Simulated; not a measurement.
# SiH3S2O (charge +1): single-point calculation

System: SiH3S2O, charge +1.
Method: RKS r2SCAN-D4/def2-TZVPP.

The geometry comes from this level: PBE0-D4/def2-TZVP.

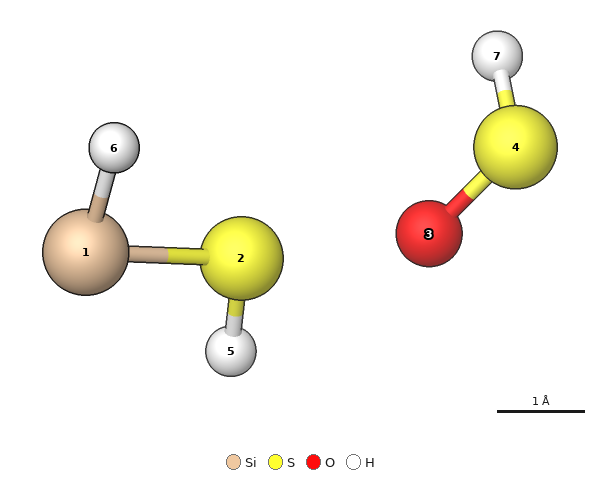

**Figure 1.** The structure as given in the input (ball-and-stick view, seen at a tilt; atoms are numbered from 1 in the order of the input). Bond lengths as drawn: H–S 1.35 to 1.37 Å, H–Si 1.51 Å, O–S 1.49 Å and S–Si 2.09 Å.

**The input**
```yaml
crystal:
  periodic: [false, false, false]
  atoms:
    - {symbol: Si, position_ang: [-2.136687, 0.411126, -0.399775]}
    - {symbol: S, position_ang: [-0.367814, -0.333289, 0.425491]}
    - {symbol: O, position_ang: [1.828161, -0.713450, 1.130007]}
    - {symbol: S, position_ang: [3.043343, 0.071957, 0.756580]}
    - {symbol: H, position_ang: [-0.777887, -1.314836, 1.249631]}
    - {symbol: H, position_ang: [-1.496164, 1.488889, -1.241708]}
    - {symbol: H, position_ang: [3.514098, -0.600468, -0.342074]}
basis:
  gaussian: {orbitals: def2-TZVPP}
total_charge: 1
hamiltonian: {xc: r2scan, dispersion: d4}
```

Run as:
```bash
dft run in.yaml --threads 2 --pin off --events-out ev --progress --plain --max-ram 4352MiB
```

**Log**
```
Functional definition: r2SCAN
  name "r2SCAN"
  cite "Furness, Kaplan, Ning, Perdew & Sun, J. Phys. Chem. Lett. 11, 8208 (2020) doi:10.1021/acs.jpclett.0c02405"
  cite "Furness, Kaplan, Ning, Perdew & Sun, J. Phys. Chem. Lett. 11, 9248 (2020) doi:10.1021/acs.jpclett.0c03077"
  parent r2scan
  parameter k0 = 0.174
  parameter k1 = 0.065
  parameter a1 = 4.9479
  exchange = r2scan_x(k0 = k0, k1 = k1, a1 = a1)
  correlation = r2scan_c
1184 factors; their error is unknown
mean field evaluation 1: about -31601.8531 eV, gradient 1.0e2 eV
mean field evaluation 2: about -30824.7867 eV, gradient 3.5e2 eV
mean field evaluation 4: about -31620.5565 eV, gradient 5.6e1 eV
mean field evaluation 8: about -31632.4445 eV, gradient 5.6e0 eV
mean field evaluation 16: about -31632.5200 eV, gradient 9.0e-2 eV
mean field evaluation 32: about -31630.8639 eV, gradient 3.2e-4 eV
mean field -31632.49487394 eV, -1162.4727453423 hartree, gradient 4.7e-5 eV, S^2 0.000000; 1 other end points of the search recorded, 0 dependent functions left out
reference -31632.49488636 eV, -1162.4727457985 hartree; 28, 28 occupied and 171, 171 virtual orbitals, 1184 factors
Total energy: -31632.53185555 eV, -1162.4741043912 hartree
```

**Results in brief**

| quantity | value |
| --- | --- |
| outcome | converged |
| total energy | −31632.5319 eV |
| mean-field energy | −31632.4949 eV |
| dispersion energy | −0.0370 eV |
| SCF solution under orbital rotations | stable |
| hardware | 2 threads of Arm Neoverse V2, 23 GiB of memory available, shared host |
| wall time | 9.5 s (CPU time 18 s) |
| peak memory | 0.42 GiB |
